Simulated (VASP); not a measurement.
# Band structure of TiSe₂, by element

TiSe₂ in the trigonal space group P3̄m1; a = 3.552 Å and c = 6.265 Å. Calculated in VASP with the TB-mBJ functional (9 × 9 × 5 k-points). The size of the dots shows how much of each state lies on each element, as shares of the weight projected on atoms.

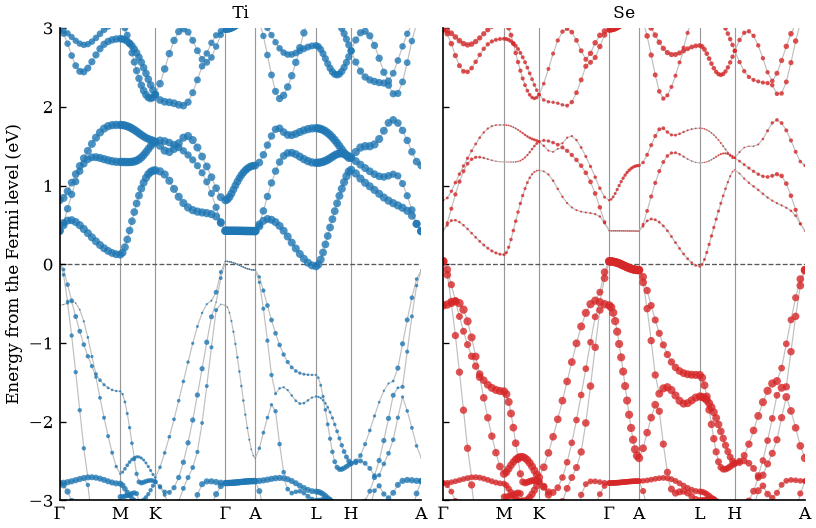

Within 0.3 eV of the Fermi level the states on these lines have 69 % of their weight on Se and 31 % on Ti. Spin–orbit coupling isn't included.

Cost of the run (VASP, SCF and bands, TB-mBJ, TiSe2, 3 atoms, k-mesh 9×9×5, cutoff 400 eV): 2.7 min of wall time on 2 MPI ranks of AMD EPYC 9R14 (Zen 4), shared host.
